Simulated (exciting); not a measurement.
# CdInS$_{2}$: what the fields show

Input

```
<input>
  <title>CdInS2</title>
  <structure speciespath="./" tshift="false">
    <crystal scale="1">
      <basevect>7.312287949054 0.000000000000 0.000000000000</basevect>
      <basevect>-3.656143974527 6.332627123684 0.000000000000</basevect>
      <basevect>0.000000000000 0.000000000000 12.870034573821</basevect>
    </crystal>
    <species speciesfile="In.xml" rmt="2.3">
      <atom coord="0.000000000000 0.000000000000 0.500000000000"/>
    </species>
    <species speciesfile="Cd.xml" rmt="2.3">
      <atom coord="0.000000000000 0.000000000000 0.000000000000"/>
    </species>
    <species speciesfile="S.xml" rmt="1.9">
      <atom coord="0.333333333300 0.666666666700 0.244951000000"/>
      <atom coord="0.666666666700 0.333333333300 0.755049000000"/>
    </species>
  </structure>
  <groundstate do="fromscratch" ngridk="8 8 4" rgkmax="7.5" gmaxvr="14" lmaxapw="10" lmaxmat="10" lmaxvr="8" xctype="GGA_PBE_SOL" stype="Fermi Dirac" swidth="0.00183747" nempty="14" ValenceRelativity="iora*" epsengy="1e-05" epspot="1e-05" maxscl="60" tforce="true" outputlevel="normal"/>
  <properties>
    <chargedensityplot>
      <plot3d>
        <box grid="20 20 35">
          <origin coord="0 0 0"/>
          <point coord="1 0 0"/>
          <point coord="0 1 0"/>
          <point coord="0 0 1"/>
        </box>
      </plot3d>
    </chargedensityplot>
    <elfplot>
      <plot3d>
        <box grid="20 20 35">
          <origin coord="0 0 0"/>
          <point coord="1 0 0"/>
          <point coord="0 1 0"/>
          <point coord="0 0 1"/>
        </box>
      </plot3d>
    </elfplot>
    <exccplot>
      <plot3d>
        <box grid="20 20 35">
          <origin coord="0 0 0"/>
          <point coord="1 0 0"/>
          <point coord="0 1 0"/>
          <point coord="0 0 1"/>
        </box>
      </plot3d>
    </exccplot>
  </properties>
</input>
```

Command:

```sh
OMP_NUM_THREADS=1 exciting_smp
```

Below, planes, directions and counts refer to the conventional cell (a = 3.87 Å, b = 3.87 Å, c = 6.81 Å, α = 90.00°, β = 90.00°, γ = 120.00°).

Space group P-3m1; a structure from a database of computed crystals, not necessarily the ambient phase.

Computed with exciting sodium, Kohn-Sham DFT of a periodic cell, PBEsol, all-electron LAPW+lo, shipped species files.

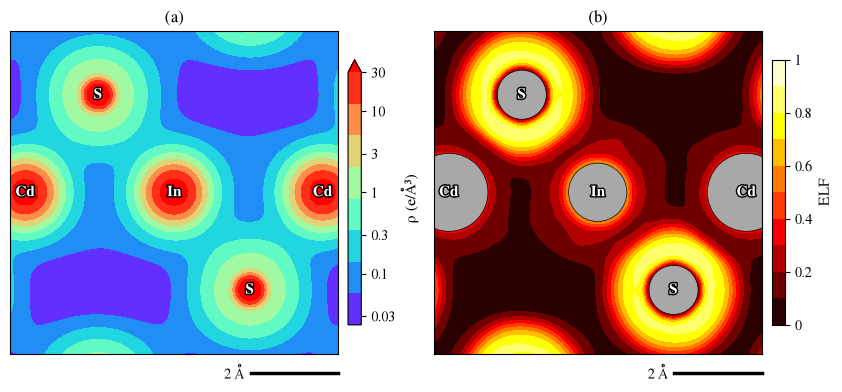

Figure 1. (a) electron density; (b) ELF on the (110) plane of the conventional cell. Grey discs cover the atomic cores in the ELF map.

Q: What does the map show?

A: The section cuts through In, Cd and S sites.
Cd–S (2.79 Å): ρ at the midpoint is about 0.26 e/Å³; the ELF peaks at about 0.85 in the valence shell of S, 0.9 Å from its nucleus, and drops to about 0.15 between the two atoms.
In–S (2.83 Å): ρ at the midpoint is about 0.26 e/Å³; the ELF peaks at about 0.85 in the valence shell of S, 0.9 Å from its nucleus, and drops to about 0.20 between the two atoms.
Between the atoms the lowest density in this plane is 0.02 e/Å³.

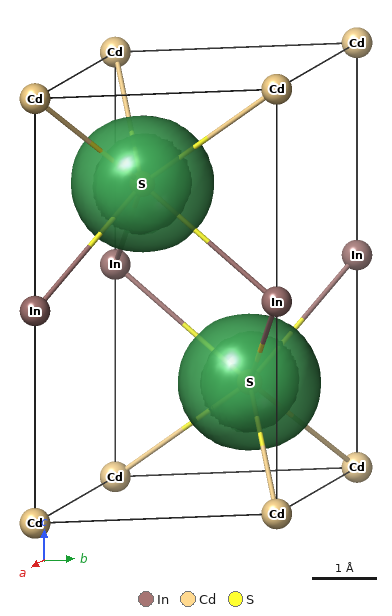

Figure 2. Isosurface of the ELF at 0.75 (green), seen slightly off an axis. Core shells and regions of very low density are left out. Sticks mark near contacts.

Q: Where are the electrons localised?

A: At this value the surface marks out two regions wrapped around S (the valence shell of each), counted in one cell of 4 atoms. Regions shared between cells count once.

Run time: the PBEsol single point behind this (4 atoms in its input) took 3.9 min on one thread of AMD EPYC 9R45 (Zen 5). The host was shared with other jobs, which can slow a run.
